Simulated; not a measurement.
Run report: ZnO, single-point calculation (part 1 of 2)

ZnO (slab, 24 atoms in the cell), computed with DFT PBE, scalar-relativistic, plane waves, PAW, no spin polarisation.

The structure derives from an entry of the Crystallography Open Database. It belongs to a series of runs on one base structure; here: the substrate alone at its places in the stack. Figures and captions count atoms from 1; the log counts them from 0 in places.

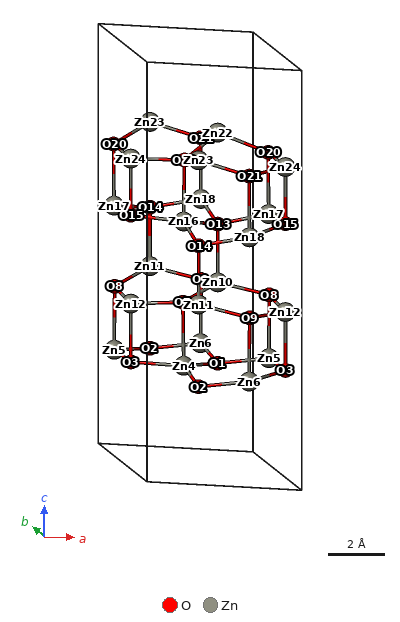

*The structure as given in the input (ball-and-stick view of the cell of the calculation, with the vacuum cut short, seen slightly off an axis; atoms are numbered from 1 in the order of the input).*

Near neighbours in the crystal (not all of them lie inside the picture): O has 3 Zn at 1.89 Å; O has 4 Zn at 1.92 to 2.36 Å; Zn has 4 O at 1.89 to 2.36 Å; Zn has 3 O at 1.93 to 1.95 Å.

Summary:

- outcome: converged
- electrons treated: 216
- free energy: −46638.0832 eV
- work function, top face: 2.86 eV
- work function, bottom face: 6.11 eV
- Fermi energy: −0.363 eV
- gap on the k-point mesh: none (metallic)
- work function (upper face): 2.86 eV
- largest force (length of the vector): 1.243 eV/Å
- hardware: 8 threads of Intel Xeon @ 2.50GHz (Skylake/Cascade Lake), 32 GiB of memory available, shared host
- wall time: 46 s (CPU time 6 min)
- peak memory: 4.8 GiB

Remarks:

Notes on the run: the exchange-correlation potential is rough where the density is thin.

Input:
```yaml
crystal:
  lattice:
    - [5.680217882, 0.0, 0.0]
    - [-2.840108941, 4.9192129848, 0.0]
    - [0.0, 0.0, 30.6908449029]
  atoms:
    - { symbol: O, position: [0.6669922595, 0.6663492968, 0.2485721221] }
    - { symbol: O, position: [0.3336612279, -0.0003155083, 0.2478024097] }
    - { symbol: O, position: [0.0003280433, 0.3330142258, 0.2588051074] }
    - { symbol: Zn, position: [0.3423143101, 0.3325068521, 0.2576963822] }
    - { symbol: Zn, position: [0.0008368915, 0.6755150217, 0.257700611] }
    - { symbol: Zn, position: [0.6578297716, -0.0089712718, 0.2576978331] }
    - { symbol: O, position: [0.336643801, 0.3322617236, 0.3346702996] }
    - { symbol: O, position: [0.0010816435, 0.6701022619, 0.3346548838] }
    - { symbol: O, position: [0.6632490532, -0.0033060083, 0.3346645132] }
    - { symbol: Zn, position: [0.6670037855, 0.6663561529, 0.3464969639] }
    - { symbol: Zn, position: [0.3336512962, -0.0003273923, 0.3472716585] }
    - { symbol: Zn, position: [0.0003299668, 0.3330116315, 0.3294422942] }
    - { symbol: O, position: [0.6670001106, 0.666355196, 0.417071535] }
    - { symbol: O, position: [0.3336530077, -0.0003221514, 0.4185156293] }
    - { symbol: O, position: [0.0003289831, 0.3330194361, 0.4365223029] }
    - { symbol: Zn, position: [0.3421170267, 0.3350212303, 0.4322678857] }
    - { symbol: Zn, position: [-0.0016785563, 0.6728233745, 0.4322826696] }
    - { symbol: Zn, position: [0.6605323409, -0.0087779355, 0.4322735878] }
    - { symbol: O, position: [0.3476472566, 0.336799132, 0.506688836] }
    - { symbol: O, position: [-0.0034655942, 0.6765495754, 0.5066832447] }
    - { symbol: O, position: [0.6567806039, -0.0143063774, 0.5066820115] }
    - { symbol: Zn, position: [0.6669903096, 0.6663559676, 0.5278215597] }
    - { symbol: Zn, position: [0.3336618964, -0.0003225756, 0.521822959] }
    - { symbol: Zn, position: [0.0003299087, 0.3330131746, 0.5049952469] }
basis:
  ecutwfc: 420
kpoints:
  mp_grid: { grid: [6, 6, 1] }
hamiltonian:
  xc: pbe
scf:
  occupations: { method: gaussian, width: 0.1 }
output:
  forces: true
  stress: true
  eigenvalues: true
  write_density: true
  write_potential: true
  elf: true
  volumetric_format: npy
efield:
  axis: 3
  dipole_correction: true
  ramp_width: 0.04
```

Run as:
```bash
dft run input.yaml --threads 8 --pin off --max-ram 20480MiB --backend cpu --events-out ev --progress --plain --runs-dir out
```

Log:
```
Warning: at least one further symmetry operation maps every atom of the structure, as the run holds it, onto an atom to within 2.46e-5 (fractional), and is not used: no operation is sought that the atoms, as the run holds them, miss by more than 2.00e-5, twice crystal.symmetry.tolerance (1.0e-5). The run uses 1 unitary operations. The run imposes no operation that its atoms and lattice do not hold. Figures that only the operations left out would make equal are not made equal, and some can differ by far more than the structure misses those operations by: interpolated phonon frequencies and what the tetrahedron methods give by atom among them (crystal.symmetry.tolerance lists what is known). If the more symmetric structure is meant (of a frozen-density pass: in the run whose state it reads), write the positions to more decimals or symmetrise them. If the atoms are displaced on purpose, the operation is rightly left out
Engine: dft, x86_64-unknown-linux-gnu
Pseudopotentials: kind: paw
Pseudopotential: O, paw, valence charge 6, recommended cutoff 420 eV (normal), O.paw
Pseudopotential: Zn, paw, valence charge 12, recommended cutoff 420 eV (normal), Zn.paw
Functional definition: PBE
  parameter kappa = 0.804
  parameter beta = 0.06672455060314922
  exchange = pbe_x(kappa = kappa, mu = beta*pi^2/3)
  correlation = pbe_c(beta = beta)
Crystal: 24 atoms, lattice volume = 857.570 Å³
Basis set: ecut = 420 eV, 16819 PW (Γ), exchange–correlation on 80×80×432 points (8 copies of the dense FFT grid, shifted against one another)
Bands: 132, of which v1, the nominal top of the filled ones, is band 108 counted from 1 (107 counted from 0)
Symmetry: 1 space group operations
Space group: P1 (ITA 1), of the structure as read, at distance tolerance 9.5e-5 Å
k-points: 20 of 36 (time reversal used)
Non-local potential: O, projectors of the file, l = 0: 2, l = 1: 2, l = 2: 1
Non-local potential: Zn, projectors of the file, l = 0: 2, l = 1: 2, l = 2: 3, l = 3: 1
PAW form: soft (Blöchl's): semilocal exchange-correlation on the pseudo side does not see the compensation charge
PAW one-centre angular grid: O, 110 points (default); XC on 64 Gauss nodes
PAW one-centre angular grid: Zn, 590 points (default); XC on 64 Gauss nodes
Initial density: superposition of atomic densities (neutral atoms: chi_scale 0, normalization atom), corrected by the library's trained network
Initial wavefunctions: pseudopotential atomic-orbital guess
Functional: x = pbe(κ = 0.804, μ = 0.2195149727645171), c = pbe(β = 0.06672455060314922)
SCF iter   1: F=—  HF=-46638.166437 eV  |F-HF|=—  |Δ(HF+E_count)|=         —  Δρ=3.17e-3  dr2=1.32e0  ethr=1.77e-3  p=0.349 e·Å  D=7.36e-2 V/Å  ΔV_dip=-2.26 eV  dr2_dipole=6.18e-1  V_vac-E_F(+/−)=3.54/5.80 eV  ⟨swp⟩=7.2  Hψ=12060  notcnv=0  defer=228
efield: sawtooth ramp at fractional position 0.8678 (placed from the atoms, in the widest stretch of the axis that holds none; the zero of the levels goes with the place), width 0.0400; the density the first Hamiltonian is built on has a dipole p = 0.349 e·Å; the dipole correction subtracts the counter field D = 7.36e-2 V/Å, which shifts the + side's vacuum level by -2.26 eV against the − side's; the planar-averaged density in the ramp window peaks in size at 7.9e-6 e/Å³
preconditioner: auto → LDOS  [insulator: Δε(μ)=0.182 eV  Ē_g=11.380 eV  σ=0.100 eV  W_gap=0.53  n_scr=122 (ndim 8)  ℏωp=18.6 eV  f_vac=0.631  D(μ)=0.95/eV (n_scr^D=4)  ε∞_Penn≈3.7  β→1.0]
SCF iter   2: F=—  HF=-46638.786474 eV  |F-HF|=—  |Δ(HF+E_count)|=   6.20e-1  Δρ=1.53e-2  dr2=3.41e1  ethr=6.12e-4  p=0.716 e·Å  D=1.51e-1 V/Å  ΔV_dip=-4.64 eV  dr2_dipole=1.53e1  V_vac-E_F(+/−)=1.81/6.44 eV  ⟨swp⟩=2.1  Hψ=3955  notcnv=0  defer=350  recentre
SCF iter   3: F=—  HF=-46638.125161 eV  |F-HF|=—  |Δ(HF+E_count)|=   6.61e-1  Δρ=2.33e-3  dr2=8.31e-1  ethr=6.12e-4  p=0.387 e·Å  D=8.17e-2 V/Å  ΔV_dip=-2.51 eV  dr2_dipole=3.94e-1  V_vac-E_F(+/−)=3.37/5.88 eV  ⟨swp⟩=2.0  Hψ=3647  notcnv=0  defer=308
SCF iter   4: F=—  HF=-46638.088923 eV  |F-HF|=—  |Δ(HF+E_count)|=   3.62e-2  Δρ=1.06e-3  dr2=4.43e-2  ethr=3.85e-4  p=0.463 e·Å  D=9.77e-2 V/Å  ΔV_dip=-3.00 eV  dr2_dipole=1.11e-2  V_vac-E_F(+/−)=3.08/6.07 eV  ⟨swp⟩=1.5  Hψ=3068  notcnv=0  defer=353
SCF iter   5: F=—  HF=-46638.084103 eV  |F-HF|=—  |Δ(HF+E_count)|=   4.82e-3  Δρ=6.28e-4  dr2=1.27e-2  ethr=2.05e-5  p=0.487 e·Å  D=1.03e-1 V/Å  ΔV_dip=-3.15 eV  dr2_dipole=8.42e-4  V_vac-E_F(+/−)=2.96/6.11 eV  ⟨swp⟩=1.4  Hψ=2562  notcnv=0  defer=353
SCF iter   6: F=—  HF=-46638.083556 eV  |F-HF|=—  |Δ(HF+E_count)|=   5.47e-4  Δρ=3.92e-4  dr2=6.11e-3  ethr=5.90e-6  p=0.501 e·Å  D=1.06e-1 V/Å  ΔV_dip=-3.25 eV  dr2_dipole=8.12e-4  V_vac-E_F(+/−)=2.86/6.11 eV  ⟨swp⟩=2.3  Hψ=4176  notcnv=0  defer=353
SCF iter   7: F=—  HF=-46638.082973 eV  |F-HF|=—  |Δ(HF+E_count)|=   5.83e-4  Δρ=2.40e-4  dr2=1.38e-3  ethr=2.83e-6  p=0.500 e·Å  D=1.06e-1 V/Å  ΔV_dip=-3.24 eV  dr2_dipole=1.73e-4  V_vac-E_F(+/−)=2.87/6.11 eV  ⟨swp⟩=2.0  Hψ=3822  notcnv=0  defer=353
SCF iter   8: F=—  HF=-46638.082848 eV  |F-HF|=—  |Δ(HF+E_count)|=   1.25e-4  Δρ=7.89e-5  dr2=1.07e-4  ethr=6.38e-7  p=0.499 e·Å  D=1.05e-1 V/Å  ΔV_dip=-3.23 eV  dr2_dipole=9.98e-6  V_vac-E_F(+/−)=2.88/6.11 eV  ⟨swp⟩=2.0  Hψ=4203  notcnv=0  defer=353
SCF iter   9: F=—  HF=-46638.082839 eV  |F-HF|=—  |Δ(HF+E_count)|=   8.73e-6  Δρ=3.05e-5  dr2=3.07e-5  ethr=4.96e-8  p=0.500 e·Å  D=1.06e-1 V/Å  ΔV_dip=-3.24 eV  dr2_dipole=1.51e-5  V_vac-E_F(+/−)=2.87/6.11 eV  ⟨swp⟩=2.0  Hψ=4179  notcnv=0  defer=353
SCF iter  10: F=—  HF=-46638.083185 eV  |F-HF|=—  |Δ(HF+E_count)|=   3.47e-4  Δρ=2.26e-5  dr2=1.06e-5  ethr=1.42e-8  p=0.501 e·Å  D=1.06e-1 V/Å  ΔV_dip=-3.25 eV  dr2_dipole=2.95e-6  V_vac-E_F(+/−)=2.86/6.11 eV  ⟨swp⟩=2.0  Hψ=4516  notcnv=0  defer=360
SCF iter  11: F=—  HF=-46638.083186 eV  |F-HF|=—  |Δ(HF+E_count)|=   1.87e-7  Δρ=5.76e-6  dr2=4.35e-7  ethr=4.92e-9  p=0.502 e·Å  D=1.06e-1 V/Å  ΔV_dip=-3.25 eV  dr2_dipole=5.73e-8  V_vac-E_F(+/−)=2.86/6.11 eV  ⟨swp⟩=2.7  Hψ=4201  notcnv=0  defer=360
SCF iter  12: F=-46638.083187 eV  HF=-46638.083186 eV  |F-HF|=2.24e-7  |Δ(HF+E_count)|=   6.60e-7  Δρ=2.44e-6  dr2=4.00e-8  ethr=4.63e-11  p=0.502 e·Å  D=1.06e-1 V/Å  ΔV_dip=-3.25 eV  dr2_dipole=2.23e-10  V_vac-E_F(+/−)=2.86/6.11 eV  ⟨swp⟩=28.3  Hψ=28558  notcnv=0
SCF 1 converged in 12 iterations: F = -46638.083187 eV  dr2 = 4.00e-8
  greatest PAW one-centre occupation: 0.988 electrons in one spin orbital (limit 2), on the Zn atom at site 21 (counted from 0), in its partial waves of l = 2
```

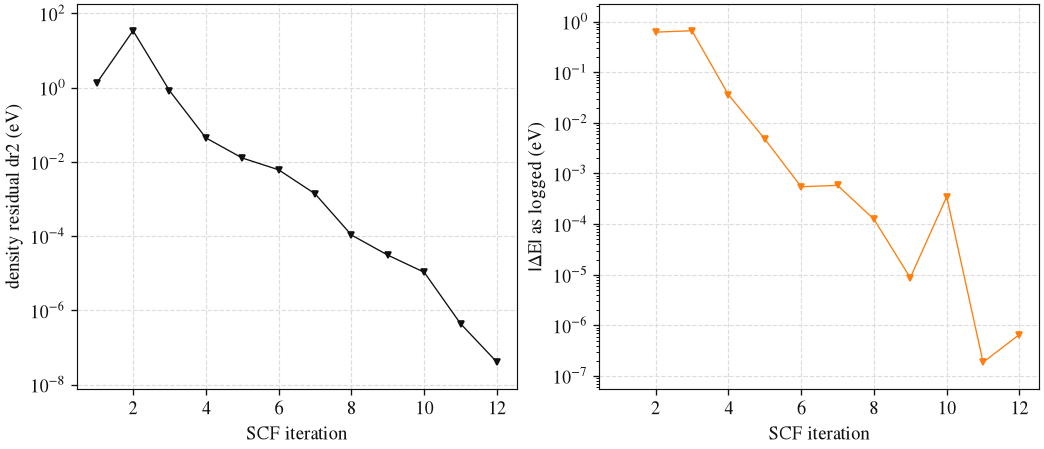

*Convergence of the self-consistent field: density residual dr2 and size of the energy change against the SCF iteration.*

The residual comes down, with one marked jump up, by a factor of about 25, at step 2.

```
WARN: The output density's exchange-correlation potential varies sharply where the density is thin. Do not read a vacuum level from v_tot or v_xc, or from such a field of the output density. On a cell that repeats whose density bears no net charge and no dipole along the vacuum's axis use v_es (v_loc + v_h of the components); under efield.dipole_correction with no amplitude use v_es + v_field, which holds any external_charges[].barrier, or the levels of the report's work_function block, which leave it out; under a non-zero efield.amplitude the vacuum is tilted and has no level; on a cell that repeats and bears such a dipole with no correction it is tilted too, and efield.dipole_correction with no amplitude gives each side of its ramp a level where efield: is served; in a cell that repeats whose density bears a net charge (total_charge, or a fill off its count) it is curved and has none; of a slab under crystal.periodic whose density bears no net charge use v_es, which has a level on each side, short of where the two are joined; of another it falls or rises all the way out and has none; of a slab beside external_charges read slab_vacuum_level instead, which it has where they leave it neutral. The grid or the basis barely resolves most such structure, and the values can differ between equally converged runs; as a rule a tighter scf.convergence.dr2_threshold does not remove it. Where the density itself ripples (under the LDA too) a higher basis.ecutwfc lessens it. The files hold the spikes' plane waves up to the density's cutoff. Files: v_tot_of_output_density and the like, and their columns of v_z.tsv (output.write_potential); v_xc_of_output_density and the like, and their columns of v_comp_z.tsv (output.write_potential_components). Measured: with its Gaussian average of σ = 0.25 Å subtracted twice, the exchange-correlation potential is over 0.1 eV at 69 of the grid points where the equally averaged density (valence and model cores) is under 1e-3 e/Å³, and 0.248 eV at the most among them, at an averaged density of 4.1e-7 e/Å³. The input density's (outcome.potential() and, of a run that writes arrays, v_tot and v_xc) is over 0.1 eV, so measured, at 188 points of its own thin density, 0.233 eV at the most. See output.write_potential in the manual, Limitations
SCF converged after 12 iterations
Free energy (F): -46638.083187 eV
Harris-Foulkes:  -46638.083186 eV  (|F-HF|=2.24e-7)
Internal energy: -46638.065572 eV  (E = F + TS)
E sigma→0 (E₀):  -46638.074379 eV
Entropy (-TS):   -0.017614 eV (-0.734 meV/atom)
Fermi energy:    -0.362707 eV
Dipole field:    D = 0.105852 V/Å  (p = 0.501658 e·Å, saw-weighted, corrected)
Work function:   Φ+ = 2.8575 eV   Φ− = 6.1062 eV
Levels:          The Fermi level and band energies are counted from a zero that moves with the ramp; work functions are not
--- Per-component energies (eV) ---
  E_band       = -1392.741893
  E_kinetic    = 3660.814517
  E_local      = -362934.680507  (includes V_loc(G=0)·N_el)
  E_nonlocal   = 8000.052590
  E_hartree    = 178434.803542
  E_xc         = -2516.555586
  E_vxc        = -1734.172951  (∫ρ·V_xc dr)
  E_paw        = -23870.984056  (= ΣΔE_a)
  E_vpaw       = -5256.645849  (= ΣTr[D̂ρ^β])
  E_aug_tail   = 0.025230  (compensation charges beyond the density's cutoff)
  E_efield     = 0.026551  (sawtooth field / dipole correction)
  E_vefield    = 2.282209  (∫n·V_field dr)
  E_ewald      = 152588.432146
  E_smearing   = -0.017614  (= −TS)
  E_closure    = -0.000000  (closes the sum)
  Σ components = -46638.083187   (vs F -46638.083187, Δ=0.00e0)
```
